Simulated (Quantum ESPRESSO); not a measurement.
# KClO3: valence-band photoemission, part 3 of 11

What would valence photoemission of KClO3 look like, and what sets its shape?

Quantum ESPRESSO 7.5; DFT, PBEsol, plane waves, ultrasoft GBRV pseudopotentials, scalar-relativistic (the session's first sound run).

So far. Step 2 (The base run: self-consistent run): At this level the gap is 5.14 eV on the k-mesh of the self-consistent run, which can miss the band edges.

### Step 4. Projected DOS and spectra

projwfc.x splits the states by atom and shell, which the spectra need, since each shell has its own cross section.

Input file projwfc.in:

```
&projwfc
  prefix = 'pes'
  outdir = './tmp'
  filpdos = 'pes'
  ngauss = 0
  degauss = 0.00735
  DeltaE = 0.05
  Emin = -23.27
  Emax = 18.73
/
```

Run with:

```sh
> OMP_NUM_THREADS=1 mpirun -n 4 projwfc.x -nk 4 -in projwfc.in > projwfc.out
```

What it wrote:

```text
[banner, memory and clock lines left out]
Program PROJWFC v.7.5 starts

          URL

     ./tmp/pes.save/

     IMPORTANT: XC functional enforced from input :
     Exchange-correlation= PBESOL
                           (   1   4  10   8   0   0   0)
     Any further DFT definition will be discarded
     Please, verify this is what you really want

     G-vector sticks info

     Check: negative core charge=   -0.000002

     negative rho (up, down):  7.956E-03 0.000E+00

     Gaussian broadening (read from input): ngauss,degauss=   0    0.007350

     Calling projwave ....

  Problem Sizes
  natomwfc =           24
  nbnd     =           31
  nkstot   =          116
  npwx     =         2591
  nkb      =           75

     Atomic states used for projection
     (read from pseudopotential files):

     state #   1: atom   1 (K  ), wfc  1 (l=0 m= 1)
     state #   2: atom   1 (K  ), wfc  2 (l=1 m= 1)
     state #   3: atom   1 (K  ), wfc  2 (l=1 m= 2)
     state #   4: atom   1 (K  ), wfc  2 (l=1 m= 3)
     state #   5: atom   1 (K  ), wfc  3 (l=0 m= 1)
     state #   6: atom   1 (K  ), wfc  4 (l=1 m= 1)
     state #   7: atom   1 (K  ), wfc  4 (l=1 m= 2)
     state #   8: atom   1 (K  ), wfc  4 (l=1 m= 3)
     state #   9: atom   2 (Cl ), wfc  1 (l=0 m= 1)
     state #  10: atom   2 (Cl ), wfc  2 (l=1 m= 1)
     state #  11: atom   2 (Cl ), wfc  2 (l=1 m= 2)
     state #  12: atom   2 (Cl ), wfc  2 (l=1 m= 3)
     state #  13: atom   3 (O  ), wfc  1 (l=0 m= 1)
     state #  14: atom   3 (O  ), wfc  2 (l=1 m= 1)
     state #  15: atom   3 (O  ), wfc  2 (l=1 m= 2)
     state #  16: atom   3 (O  ), wfc  2 (l=1 m= 3)
     state #  17: atom   4 (O  ), wfc  1 (l=0 m= 1)
     state #  18: atom   4 (O  ), wfc  2 (l=1 m= 1)
     state #  19: atom   4 (O  ), wfc  2 (l=1 m= 2)
     state #  20: atom   4 (O  ), wfc  2 (l=1 m= 3)
     state #  21: atom   5 (O  ), wfc  1 (l=0 m= 1)
     state #  22: atom   5 (O  ), wfc  2 (l=1 m= 1)
     state #  23: atom   5 (O  ), wfc  2 (l=1 m= 2)
     state #  24: atom   5 (O  ), wfc  2 (l=1 m= 3)

 k =   0.0000000000  0.0000000000  0.0000000000
==== e(   1) =   -25.44117 eV ====
     psi = 0.987*[#   1]+0.012*[#   5]
    |psi|^2 = 1.000
==== e(   2) =   -21.90621 eV ====
     psi = 0.416*[#   9]+0.110*[#  13]+0.110*[#  17]+0.110*[#  21]+0.087*[#   5]
          +0.039*[#  16]+0.029*[#  19]+0.029*[#  23]+0.026*[#  10]+0.010*[#  20]
          +0.010*[#  24]+0.005*[#  14]+0.005*[#  18]+0.005*[#  22]+0.003*[#   1]

    |psi|^2 = 0.994
==== e(   3) =   -16.73523 eV ====
     psi = 0.234*[#  13]+0.234*[#  17]+0.234*[#  21]+0.117*[#  11]+0.117*[#  12]
          +0.013*[#  16]+0.010*[#  19]+0.010*[#  23]+0.004*[#  20]+0.004*[#  24]
          +0.003*[#  14]+0.003*[#  18]+0.003*[#  22]
    |psi|^2 = 0.987
==== e(   4) =   -16.73523 eV ====
     psi = 0.234*[#  13]+0.234*[#  17]+0.234*[#  21]+0.117*[#  11]+0.117*[#  12]
          +0.013*[#  16]+0.010*[#  19]+0.010*[#  23]+0.004*[#  20]+0.004*[#  24]
          +0.003*[#  14]+0.003*[#  18]+0.003*[#  22]
    |psi|^2 = 0.987
==== e(   5) =    -9.00187 eV ====
     psi = 0.942*[#   2]+0.013*[#   6]+0.009*[#   9]+0.007*[#  13]+0.007*[#  17]
          +0.007*[#  21]+0.005*[#  16]+0.004*[#  19]+0.004*[#  23]+0.002*[#   5]
          +0.001*[#  20]+0.001*[#  24]
    |psi|^2 = 1.000
==== e(   6) =    -8.96532 eV ====
     psi = 0.490*[#   3]+0.490*[#   4]+0.006*[#   7]+0.006*[#   8]+0.002*[#  15]
          +0.001*[#  20]+0.001*[#  24]
    |psi|^2 = 1.000
==== e(   7) =    -8.96532 eV ====
     psi = 0.490*[#   3]+0.490*[#   4]+0.006*[#   7]+0.006*[#   8]+0.002*[#  15]
          +0.001*[#  20]+0.001*[#  24]
    |psi|^2 = 1.000
==== e(   8) =    -8.43029 eV ====
     psi = 0.272*[#   9]+0.144*[#  13]+0.144*[#  17]+0.144*[#  21]+0.064*[#  10]
          +0.038*[#   5]+0.038*[#   2]+0.036*[#  16]+0.027*[#  19]+0.027*[#  23]
          +0.015*[#  14]+0.015*[#  18]+0.015*[#  22]+0.009*[#  20]+0.009*[#  24]
          +0.001*[#   1]+0.001*[#   6]
    |psi|^2 = 0.998
==== e(   9) =    -4.82280 eV ====
     psi = 0.551*[#  10]+0.076*[#  16]+0.057*[#  19]+0.057*[#  23]+0.053*[#   5]
          +0.035*[#  14]+0.035*[#  18]+0.035*[#  22]+0.019*[#  20]+0.019*[#  24]
          +0.018*[#   9]+0.009*[#  13]+0.009*[#  17]+0.009*[#  21]+0.005*[#   2]
          +0.001*[#   1]
    |psi|^2 = 0.990
==== e(  10) =    -4.59301 eV ====
     psi = 0.122*[#  11]+0.122*[#  12]+0.101*[#  16]+0.085*[#  19]+0.085*[#  23]
          +0.076*[#  13]+0.076*[#  17]+0.076*[#  21]+0.052*[#  20]+0.052*[#  24]
          +0.035*[#  15]+0.035*[#  14]+0.035*[#  18]+0.035*[#  22]+0.001*[#   3]
          +0.001*[#   4]
    |psi|^2 = 0.989
==== e(  11) =    -4.59301 eV ====
     psi = 0.122*[#  11]+0.122*[#  12]+0.101*[#  16]+0.085*[#  19]+0.085*[#  23]
          +0.076*[#  13]+0.076*[#  17]+0.076*[#  21]+0.052*[#  20]+0.052*[#  24]
          +0.035*[#  15]+0.035*[#  14]+0.035*[#  18]+0.035*[#  22]+0.001*[#   3]
          +0.001*[#   4]
    |psi|^2 = 0.989
==== e(  12) =    -0.40012 eV ====
     psi = 0.209*[#  15]+0.158*[#  20]+0.158*[#  24]+0.101*[#  14]+0.101*[#  18]
          +0.101*[#  22]+0.057*[#  19]+0.057*[#  23]+0.006*[#  16]
    |psi|^2 = 0.954
==== e(  13) =    -0.40012 eV ====
     psi = 0.209*[#  15]+0.158*[#  20]+0.158*[#  24]+0.101*[#  14]+0.101*[#  18]
          +0.101*[#  22]+0.057*[#  19]+0.057*[#  23]+0.006*[#  16]
    |psi|^2 = 0.954
==== e(  14) =     0.64318 eV ====
     psi = 0.140*[#  14]+0.140*[#  18]+0.140*[#  22]+0.139*[#  16]+0.113*[#  19]
          +0.113*[#  23]+0.063*[#  20]+0.063*[#  24]+0.038*[#  15]+0.006*[#  11]
          +0.006*[#  12]+0.003*[#   7]+0.003*[#   8]+0.001*[#   3]+0.001*[#   4]

    |psi|^2 = 0.970
==== e(  15) =     0.64318 eV ====
     psi = 0.140*[#  14]+0.140*[#  18]+0.140*[#  22]+0.139*[#  16]+0.113*[#  19]
          +0.113*[#  23]+0.063*[#  20]+0.063*[#  24]+0.038*[#  15]+0.006*[#  11]
[...]
|psi|^2 = 0.970
==== e(  16) =     1.38266 eV ====
     psi = 0.253*[#  14]+0.253*[#  18]+0.253*[#  22]+0.068*[#  10]+0.065*[#   5]
[...]
|psi|^2 = 0.958
[...]
psi = 0.332*[#  15]+0.249*[#  20]+0.249*[#  24]+0.083*[#  19]+0.083*[#  23]

[...]
+0.007*[#  19]+0.007*[#  23]+0.002*[#  20]+0.002*[#  24]
[...]
+0.005*[#   8]
[...]
+0.005*[#   8]
[...]
+0.096*[#   5]+0.045*[#   6]+0.035*[#  20]+0.035*[#  24]
[...]
psi = 0.004*[#   7]+0.004*[#   8]
[...]
psi = 0.004*[#   7]+0.004*[#   8]
[...]
+0.001*[#  18]+0.001*[#  22]
[...]
+0.001*[#  18]+0.001*[#  22]
[...]
+0.002*[#  20]+0.002*[#  24]+0.002*[#  15]
[...]
+0.002*[#   6]+0.001*[#   7]+0.001*[#   8]
[...]
+0.004*[#   8]
[...]
+0.003*[#   8]
[...]
+0.001*[#  19]+0.001*[#  22]+0.001*[#  23]
[...]
psi = 0.015*[#   7]+0.015*[#   8]
[...]
+0.002*[#  22]
[...]
+0.001*[#  21]
[...]
+0.001*[#  18]+0.001*[#  22]
[...]
+0.003*[#  20]+0.003*[#  24]+0.001*[#  11]+0.001*[#  12]
[...]
+0.001*[#  17]+0.001*[#  21]
[...]
k =   0.0000000000 -0.1796114408  0.0994995440
[...]
+0.005*[#  18]+0.005*[#  22]+0.002*[#   1]
[...]
+0.001*[#   7]+0.001*[#   8]
[...]
+0.003*[#  14]+0.003*[#  18]+0.003*[#  22]
[...]
+0.001*[#  15]
[...]
+0.001*[#   8]+0.001*[#   9]
[...]
+0.001*[#  20]+0.001*[#  24]
[...]
+0.006*[#   2]+0.002*[#   3]+0.002*[#   4]
[...]
+0.035*[#  14]+0.035*[#  18]+0.035*[#  22]+0.034*[#  15]
[...]
+0.001*[#   4]+0.001*[#   7]+0.001*[#   8]
[...]
+0.001*[#  10]+0.001*[#  13]+0.001*[#  17]+0.001*[#  21]
[...]
+0.006*[#  12]+0.003*[#   7]+0.003*[#   8]
[...]
+0.002*[#  13]+0.002*[#  17]+0.002*[#  21]
[...]
+0.001*[#  18]+0.001*[#  22]+0.001*[#   1]
[...]
+0.002*[#  22]+0.001*[#  19]+0.001*[#  23]
[...]
k =   0.0000000000 -0.2694171612  0.1492493161
[...]
+0.002*[#   7]+0.002*[#   8]
[...]
+0.002*[#   8]+0.001*[#   9]
[...]
+0.001*[#  20]+0.001*[#  24]
[...]
+0.007*[#  20]+0.007*[#  24]+0.003*[#   7]+0.003*[#   8]
[...]
+0.035*[#  14]+0.035*[#  18]+0.035*[#  22]+0.032*[#  15]
[...]
+0.002*[#  10]+0.001*[#  13]+0.001*[#  17]+0.001*[#  21]
[...]
k =   0.0000000000 -0.3592228817  0.1989990881
[...]
+0.005*[#  18]+0.005*[#  22]
[...]
+0.006*[#  24]+0.005*[#   5]+0.002*[#   7]+0.002*[#   8]
[...]
+0.036*[#  14]+0.036*[#  18]+0.036*[#  22]+0.031*[#  15]
[...]
+0.005*[#   7]+0.005*[#   8]+0.003*[#  10]+0.002*[#   9]
[...]
+0.014*[#  12]+0.006*[#  14]+0.006*[#  18]+0.006*[#  22]
[...]
k =   0.0000000000  0.4490286021 -0.2487488601
[...]
psi = 0.996*[#   1]+0.001*[#   5]
[...]
k =  -0.0777740353 -0.0449028602  0.0994995440
[...]
k =  -0.0777740353 -0.1347085806  0.1492493161
[...]
k =  -0.0777740353 -0.2245143010  0.1989990881
[...]
psi = 0.972*[#   1]+0.018*[#   6]+0.004*[#   7]+0.004*[#   8]
[...]
k =  -0.0777740353 -0.3143200214  0.2487488601
[...]
psi = 0.981*[#   1]+0.011*[#   6]+0.003*[#   7]+0.003*[#   8]
[...]
k =  -0.0777740353  0.4939314623 -0.1989990881
[...]
psi = 0.986*[#   1]+0.004*[#   6]+0.003*[#   7]+0.003*[#   8]
[...]
psi = 0.211*[#  11]+0.211*[#  12]+0.046*[#  14]+0.046*[#  18]+0.046*[#  
[... cut ...]
.001*[#  11]+0.001*[#  12]

[...]
+0.017*[#   8]+0.005*[#   5]+0.003*[#   6]+0.002*[#  10]
[...]
+0.002*[#  14]+0.002*[#  18]+0.002*[#  22]+0.001*[#  15]
[...]
+0.004*[#  21]+0.002*[#  14]+0.002*[#  18]+0.002*[#  22]
[...]
+0.002*[#   6]+0.001*[#   7]+0.001*[#   8]+0.001*[#  10]
[...]
+0.003*[#  20]+0.003*[#  24]+0.002*[#  15]
[...]
+0.001*[#  14]+0.001*[#  18]+0.001*[#  22]
[...]
+0.003*[#  10]+0.002*[#  15]+0.001*[#   9]
[...]
k =   0.6221922822  0.3592228817 -0.3482484042
[...]
+0.002*[#   6]+0.001*[#   9]
[...]
+0.002*[#  19]+0.002*[#  23]
[...]
+0.001*[#   3]+0.001*[#   4]
[...]
+0.006*[#   8]+0.002*[#   3]+0.002*[#   4]
[...]
+0.016*[#  16]+0.003*[#   3]+0.003*[#   4]
[...]
+0.011*[#  12]+0.005*[#   7]+0.005*[#   8]
[...]
+0.001*[#  16]
[...]
+0.018*[#   8]
[...]
+0.001*[#   9]
[...]
+0.002*[#  17]+0.002*[#  21]
[...]
+0.002*[#  18]+0.002*[#  22]
[...]
+0.003*[#  20]+0.003*[#  24]+0.002*[#  15]+0.002*[#   9]
[...]
psi = 0.003*[#   7]+0.003*[#   8]
[...]
+0.002*[#  13]+0.002*[#  17]+0.002*[#  21]
[...]
+0.001*[#  22]
[...]
+0.001*[#  16]
[...]
+0.002*[#  16]+0.002*[#  19]+0.002*[#  23]
[...]
+0.004*[#  11]+0.004*[#  12]
[...]
k =   0.6221922822  0.2694171612 -0.2984986321
[...]
+0.004*[#   8]
[...]
+0.003*[#  22]
[...]
+0.003*[#  22]
[...]
+0.004*[#  20]+0.004*[#  24]+0.003*[#   7]+0.003*[#   8]
[...]
+0.001*[#  20]+0.001*[#  24]
    |psi|^2 = 1.000
==== e(   7) =    -9.01099 eV ====
     psi = 0.489*[#   3]+0.489*[#   4]+0.008*[#   2]+0.003*[#  15]+0.002*[#  20]
          +0.002*[#  24]+0.001*[#  19]+0.001*[#  23]+0.001*[#  16]
    |psi|^2 = 1.000
==== e(   8) =    -8.67799 eV ====
     psi = 0.212*[#   2]+0.158*[#   9]+0.095*[#  13]+0.095*[#  17]+0.095*[#  21]
[...]
|psi|^2 = 0.999
==== e(   9) =    -4.57607 eV ====
     psi = 0.350*[#  10]+0.089*[#  16]+0.069*[#  19]+0.069*[#  23]+0.048*[#  14]
[...]
+0.002*[#   4]+0.002*[#   9]
    |psi|^2 = 0.987
==== e(  10) =    -4.24705 eV ====
     psi = 0.105*[#  16]+0.103*[#  10]+0.089*[#  11]+0.089*[#  12]+0.086*[#  19]
[...]
+0.015*[#   6]+0.004*[#   2]+0.004*[#   9]+0.003*[#   7]+0.003*[#   8]

    |psi|^2 = 0.989
==== e(  11) =    -4.15645 eV ====
     psi = 0.116*[#  16]+0.109*[#  11]+0.109*[#  12]+0.096*[#  19]+0.096*[#  23]
          +0.075*[#  13]+0.075*[#  17]+0.075*[#  21]+0.055*[#  20]+0.055*[#  24]
          +0.034*[#  15]+0.026*[#  14]+0.026*[#  18]+0.026*[#  22]+0.004*[#   7]
          +0.004*[#   8]+0.003*[#  10]+0.001*[#   3]+0.001*[#   4]
    |psi|^2 = 0.988
==== e(  12) =    -0.76987 eV ====
     psi = 0.207*[#  15]+0.159*[#  20]+0.159*[#  24]+0.081*[#  14]+0.081*[#  18]
          +0.081*[#  22]+0.062*[#  19]+0.062*[#  23]+0.018*[#   5]+0.014*[#  16]
          +0.010*[#   7]+0.010*[#   8]+0.005*[#   6]+0.003*[#   3]+0.003*[#   4]

    |psi|^2 = 0.960
==== e(  13) =    -0.65333 eV ====
     psi = 0.210*[#  15]+0.162*[#  20]+0.162*[#  24]+0.079*[#  14]+0.079*[#  18]
          +0.079*[#  22]+0.064*[#  19]+0.064*[#  23]+0.016*[#   7]+0.016*[#   8]
          +0.016*[#  16]+0.004*[#   3]+0.004*[#   4]+0.001*[#  11]+0.001*[#  12]

    |psi|^2 = 0.958
==== e(  14) =     0.76204 eV ====
     psi = 0.163*[#  14]+0.163*[#  18]+0.163*[#  22]+0.114*[#  16]+0.092*[#  19]
          +0.092*[#  23]+0.048*[#  20]+0.048*[#  24]+0.026*[#  15]+0.019*[#   6]
          +0.011*
```

Elapsed: 2.1 s, on 4 MPI ranks of Arm Neoverse V1, shared host.

This step gave:

```
zero of energy                                 : valence-band maximum
gap from the DOS mesh                          : 5.141 eV
share of occupied states in no projected shell : 0.0139 of the occupied states in the window
```

The DOS has structure finer than the step of the table below, so its rows give means over 2 eV, whole bins alone (the curve runs from -25.3 to 14.0 eV). Peaks (eV: height): total -18.8: 18.8, -11.1: 21.3, -6.3: 11.2, -2.6: 10.4; O 2p -6.3: 5.58, -2.6: 9.64, -1.4: 9.36, -0.5: 8.60; K 3p -11.1: 19.9; Cl 3p -18.8: 4.48, -6.9: 2.54, -6.3: 3.26, 5.7: 1.84; O 2s -23.9: 3.23, -18.8: 12.9, -10.5: 2.15, -6.3: 2.13.

Table of DOS by E, zero at the valence-band maximum; means over each step; 7 of 8 lines; values in states/eV/cell:

```csv
E (eV),total,O 2p,K 3p,Cl 3p,O 2s,Cl 3s,K 4p
-24,1.00,0.138,8.3e-5,0.0298,0.337,0.419,0.0598
-22,0,0,0,0,0,0,0
-20,0.236,0.0120,1.4e-4,0.0563,0.160,1.5e-5,0.00365
-18,1.76,0.0893,9.0e-4,0.420,1.20,1.1e-4,0.0222
-16,0,0,0,0,0,0,0
-14,0,0,0,0,0,0,0
-12,2.62,0.0607,2.34,0.0199,0.0988,0.0629,0.0260
-10,1.38,0.120,0.603,0.0815,0.351,0.203,0.0150
-8,0.222,0.0935,0,0.0873,0.0232,5.5e-4,0.0119
-6,2.78,1.32,0,0.869,0.484,0.00805,0.0530
-4,0.0494,0.0447,0,1.4e-4,5.6e-5,8.8e-6,9.7e-4
-2,3.95,3.64,0,0.0410,0.00823,0.00203,0.0742
0,2.00,1.73,0,0.114,0.00302,0.0681,0.0408
2,0,0,0,0,0,0,0
4,7.1e-4,2.4e-4,0,3.1e-4,4.3e-5,0,2.4e-5
6,2.63,0.897,0,0.933,0.176,0.0655,0.112
8,2.25,0.349,0,0.145,0.0570,0.118,0.533
10,4.14,0.108,0,0.0490,0.0219,0.0238,0.518
12,2.61,0.0602,0,0.0186,0.0173,0.0133,0.631
```

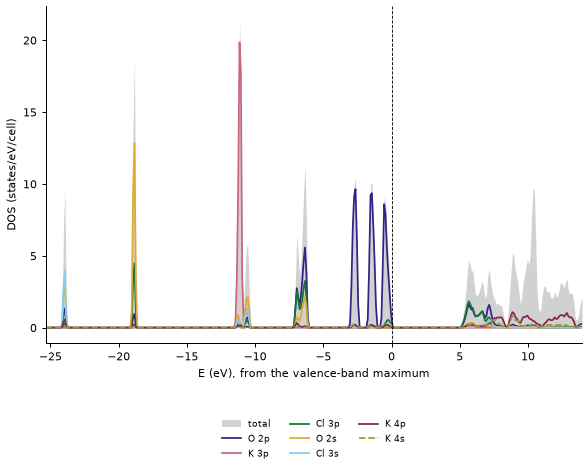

DOS against E.

This run's widths, added to any smearing of the DOS itself: Gaussian 0.1 eV, Lorentzian 0.1 eV plus 0.03 an eV of depth. The intensity by binding energy, zero at the valence-band maximum; values in % of the maximum within 13 eV:

```csv
binding energy (eV),21.2 eV,40.8 eV,60 eV,1486.7 eV,5950 eV
0,17.5,15.9,16.3,4.08,6.41
2,9.00,9.01,9.04,0.912,0.618
4,1.69,1.59,1.65,0.492,0.515
6,17.2,12.7,14.3,8.21,9.30
8,1.84,1.44,1.69,1.61,1.84
10,-,2.29,3.35,8.98,12.1
12,-,1.59,2.42,8.25,8.82
14,-,0.283,0.416,1.07,1.27
16,-,0.286,0.447,0.947,1.26
18,-,1.80,3.02,6.04,8.26
20,-,1.19,1.99,4.00,5.59
22,-,0.430,0.648,1.44,2.66
24,-,5.83,8.34,20.2,43.7
```

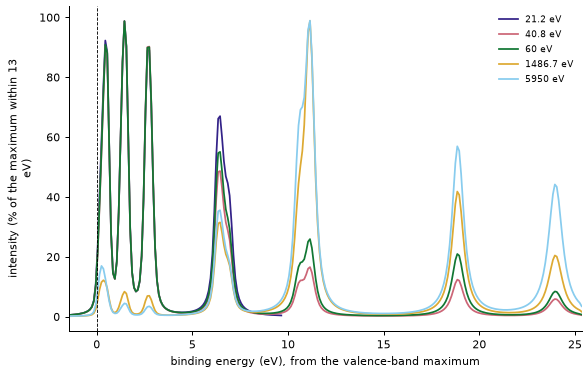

Intensity, plotted against binding energy.

Maxima picked by a test of local sharpness, so broad peaks and shoulders can be missing; peaks within 0.45 eV of a curve's cut are left out. Valence peaks, by row:

```csv
photon energy (eV),binding energy (eV),height (% of the maximum within 13 eV),main shell,its share (%)
21.2,6.422,68.09,O 2p,62.53
21.2,2.672,91.65,O 2p,99.54
21.2,1.472,100,O 2p,98.08
21.2,0.4717,94.67,O 2p,96.16
40.8,23.97,5.929,O 2p,50.06
40.8,18.87,12.49,O 2s,71.12
40.8,11.12,16.72,K 3p,70.84
40.8,6.422,49.54,O 2p,87.41
40.8,2.672,92.89,O 2p,99.87
40.8,1.472,100,O 2p,99.72
40.8,0.4717,93.15,O 2p,99.36
60,23.97,8.486,O 2s,39.44
60,18.87,21.15,O 2s,75.69
60,11.12,26.19,K 3p,75.13
60,6.422,56.05,O 2p,77
60,2.672,92.69,O 2p,99.74
60,1.472,100,O 2p,99.38
60,0.4717,93.58,O 2p,98.57
1487,23.97,20.59,Cl 3s,60
1487,18.87,42.22,O 2s,86.72
1487,11.12,100,K 3p,88.88
1487,6.422,32.03,O 2s,54.13
1487,2.722,7.161,O 2p,90.06
1487,1.472,8.482,O 2p,81.81
1487,0.3217,12.17,O 2p,38.72
5950,23.97,44.5,Cl 3s,74.16
5950,18.87,57.49,O 2s,92.11
5950,11.12,100,K 3p,78.89
5950,6.422,36.18,O 2s,69.32
5950,1.472,4.53,O 2p,56.42
5950,0.2717,17.13,Cl 3s,77.33
```

[end of part 3 of 11]

[Logs are printed without paths, hosts, clocks, repeated set-up lines and the standing remarks that a program may print on its own settings, such as how far it seeks lower states.]

[Hosts, paths, dates, database ids (printed as entryN), source tags and the programs' standing remarks are cut or masked in the printed files.]

[Maps of the electrostatic potential energy from the unnamed code leave out the sawtooth potential of an applied field or a dipole correction, so their vacuum need not be flat; work functions include it.]

[Peak lists hold at most the 14 tallest peaks of each spectrum; further lines can be left out.]
